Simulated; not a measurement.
## VBr3: the spin model worked by hand

The couplings of VBr3 come from one DFT run. What ordering temperature do they give in mean field, and can the program's values be reproduced by hand?

Main program and level: unnamed code; r²SCAN with U = 1.6 eV on V d; plane-wave spin-polarised DFT, collinear, default PAW files, exchange couplings from one run's states.

In doubt: couplings from runs with rigid moments are approximate, which bears on exchange couplings and what follows from them.

## 1. Set-up

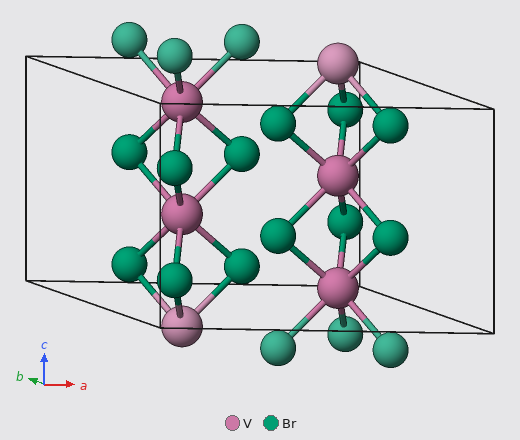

The starting structure, seen slightly off an axis (vanadium pink, bromine teal). Some periodic images of atoms are drawn too.

## 2. Given

Contents of input.yaml:

```yaml
crystal:
  lattice:
    - [9.9426835991, 0.0, 0.0]
    - [-4.9713417996, 8.6106165786, 0.0]
    - [0.0, 0.0, 6.72699]
  atoms:
    - { symbol: V, position: [0.66666667, 0.33333333, 0.125], spin: 1.9 }
    - { symbol: V, position: [0.66666667, 0.33333333, 0.625], spin: -1.9 }
    - { symbol: V, position: [0.33333333, 0.66666667, 0.375], spin: 1.9 }
    - { symbol: V, position: [0.33333333, 0.66666667, 0.875], spin: -1.9 }
    - { symbol: Br, position: [0.44195, 0.220975, 0.375] }
    - { symbol: Br, position: [0.44195, 0.220975, 0.875] }
    - { symbol: Br, position: [0.779025, 0.220975, 0.375] }
    - { symbol: Br, position: [0.779025, 0.220975, 0.875] }
    - { symbol: Br, position: [0.779025, 0.55805, 0.375] }
    - { symbol: Br, position: [0.779025, 0.55805, 0.875] }
    - { symbol: Br, position: [0.55805, 0.779025, 0.125] }
    - { symbol: Br, position: [0.55805, 0.779025, 0.625] }
    - { symbol: Br, position: [0.220975, 0.779025, 0.125] }
    - { symbol: Br, position: [0.220975, 0.779025, 0.625] }
    - { symbol: Br, position: [0.220975, 0.44195, 0.125] }
    - { symbol: Br, position: [0.220975, 0.44195, 0.625] }
magnetization:
  spin_polarized: true
kpoints:
  mp_grid: { grid: [4, 4, 4] }
  band_path:
    path:
      - [0.0, 0.0, 0.0]
      - [0.5, 0.0, 0.0]
      - [0.3333333333, 0.3333333333, 0.0]
      - [0.0, 0.0, 0.0]
      - [0.0, 0.0, 0.5]
      - [0.5, 0.0, 0.5]
      - [0.3333333333, 0.3333333333, 0.5]
    npoints: 11
hamiltonian:
  xc: r2scan
  hubbard:
    sites: [{ species: V, l: d, u_eff: 1.6, starting_ns: occupation_matrices }]
    projectors: ortho-atomic
scf:
  occupations: { method: fermi_dirac, width: 0.02 }
  lower_state_search: "off"
output:
  write_bands: true
  eigenstates:
    nscf_kmesh: { grid: [4, 4, 4] }
    top_band: c102
    exchange_couplings: { magnetic: [{ species: V }], moments: rigid }
checkpoint:
  read: ground.run
```

On the command line:

```bash
$ dft run input.yaml --threads 4 --pin off --max-ram 8192MiB --backend cpu --events-out ev --progress --plain --runs-dir out
```

Numbers of over 12 decimals in the logs are rounded to 6 here.

The program printed:

```text
Warning: crystal.symmetry: narrowed to the stabiliser of the occupation matrices — unitary ops 12 → 4, anti-unitary 12 → 4; lowered by the specified shells (site 0, l: d), (site 1, l: d), (site 2, l: d), (site 3, l: d); largest admitted image defect 8.9e-16, smallest excluded 6.2e-1 — at a splitting's scale: the group the occupation matrices' own texture admits
[...]
k-point 0 ↑: bands = [... 64 lower, 0.6588, 0.6699, 0.6699, 0.9699, 2.9087, 2.9753, 3.9070, 3.9135, ... 16 higher]
  k-point 1 ↑: bands = [... 64 lower, 0.7016, 0.8151, 0.9082, 1.1222, 2.9954, 3.0921, 3.6694, 3.6696, ... 16 higher]
  k-point 2 ↑: bands = [... 64 lower, 0.7895, 0.7897, 1.1319, 1.2077, 3.1452, 3.1768, 3.4797, 3.4800, ... 16 higher]
  k-point 23 ↓: bands = [... 64 lower, 0.5299, 0.5321, 1.1497, 1.2129, 3.1596, 3.1689, 3.4497, 3.5252, ... 16 higher]
Occupation matrices written to <dir>
[key lines of the parts left out:]
SCF converged after 14 iterations
Magnetization: 0.0000 μB (68.0000 up, 68.0000 down)
Free energy (F): -45195.493694 eV
Fermi energy:    2.059527 eV
```

Wall time 9.2 min (4 threads of Arm Neoverse V1, shared host); peak memory 5.6 GiB.

This run about the antiferromagnetic state, at rigid moments, gave the couplings below. The convention is E = −Σ J_ij e_i·e_j over ordered pairs of unit vectors, so every pair counts twice and J > 0 favours parallel moments. The V atoms that carry the moments see the same couplings, so one of them stands for all; s is +1 for neighbours whose moment is parallel in this state and −1 for opposed ones.

```
distance (Å)  neighbours z   s  J (meV)
        3.36             2  -1     -5.9
        5.98             1  +1  -0.0184
        5.98             2  +1  0.00964
        5.98             1  -1  -0.0195
        5.98             2  -1  0.00936
        6.73             2  +1   -0.474
```

Shells beyond 6.73 Å are left out: from this cut on the running sum stays, over the next shells, within 2.5 % of the sum out to 10.5 Å, so closeness to the program's value is partly built in; the exercise shows the formula.

## 3. Mean-field temperature

In mean field each spin sees h = 2 J₀ m along its own direction, with J₀ = Σ z s J (the 2 comes from counting each pair twice). For classical unit spins m = coth x − 1/x with x = h/k_BT, which is x/3 for small x, so order sets in at k_BT = 2 J₀/3.

| distance (Å) | z × s × J | term (meV) | running J₀ (meV) | 2 J₀/3k_B (K) |
| --- | --- | --- | --- | --- |
| 3.36 | 2 × (-1) × (-5.9) | 11.8 | 11.8 | 91.3 |
| 5.98 | 1 × (+1) × (-0.0184) | -0.0184 | 11.8 | 91.2 |
| 5.98 | 2 × (+1) × (0.00964) | 0.0193 | 11.8 | 91.3 |
| 5.98 | 1 × (-1) × (-0.0195) | 0.0195 | 11.8 | 91.5 |
| 5.98 | 2 × (-1) × (0.00936) | -0.0187 | 11.8 | 91.3 |
| 6.73 | 2 × (+1) × (-0.474) | -0.948 | 10.9 | 84.0 |

With k_B = 0.08617 meV/K: T = 2 × 10.85 / (3 × 0.08617) = 84.0 K. The program, summing all shells, gives 84.2 K.

## 4. A check against total energies

The energy of a collinear order is −Σ z s J a spin, with the signs s of that order. Summed by program over every pair out to 10.5 Å, against the free energies of self-consistent runs at a smearing of 0.02 eV (meV a magnetic atom, above «antiferro q=(0,0,1/2) +−+−»; q in fractions of the reciprocal vectors of the smallest cell):

| typed order | from the couplings | self-consistent | largest moment (μB) |
| --- | --- | --- | --- |
| antiferro q=(0,1/2,0) +−+− | 23.5 | 23.9 | 1.89 |
| antiferro +− | 23.6 | 24.1 | 1.89 |
| antiferro q=(0,1/2,0) +−−+ | 23.9 | 24.3 | 1.89 |

## 5. What came out

```
J₀ from the table                     : 10.9 meV
mean-field temperature by hand        : 84.0 K
mean-field temperature of the program : 84.2 K
```

What this shows: The table gives J₀ = 10.9 meV and a mean-field temperature of 84.0 K, 0.32 % from the program's value. Summed by distance, the neighbours at 3.36 Å support the order most, with 11.8 meV. The negative terms, 3 of 6, work against the order and lower J₀ by 0.985 meV together. The couplings miss the energies of the other orders by up to 2 %; leaving out the last 1 Å of pairs moves the sums by up to 0.0976 meV. Mean field leaves out fluctuations and overshoots; the program gave no Tyablikov temperature for this state.

What this leaves open: This exercise is set only for crystals whose listed pairs give the program's mean-field value within 4 %, so that agreement is no test of the method. Temperatures are for classical spins of fixed length. Couplings at rigid moments can miss size and sign. The cell is a computed entry of a database, at its computed volume; whether it is the phase that this substance takes at low temperature was not checked, so the results belong to this structure alone. Left out of this account: 1 Monte Carlo run that failed a check (kept pairs that miss the full mean field or do not join the spins in all directions, a cold end out of equilibrium, or a doubtful anisotropy). The program's own search for lower states was off in the run that this rests on.

[Logs and program files are shortened in this print: banners, set-up blocks, solver, clock and traceback lines can be left out without a mark of their own.]

[Logs are printed without paths, hosts, clocks, repeated set-up lines and the standing remarks that a program may print on its own settings, such as how far it seeks lower states.]

[Hosts, paths, dates, database ids (printed as entryN), source tags and the programs' standing remarks are cut or masked in the printed files.]

[Where a cell is said to come from a database of computed structures, the database is the Materials Project.]
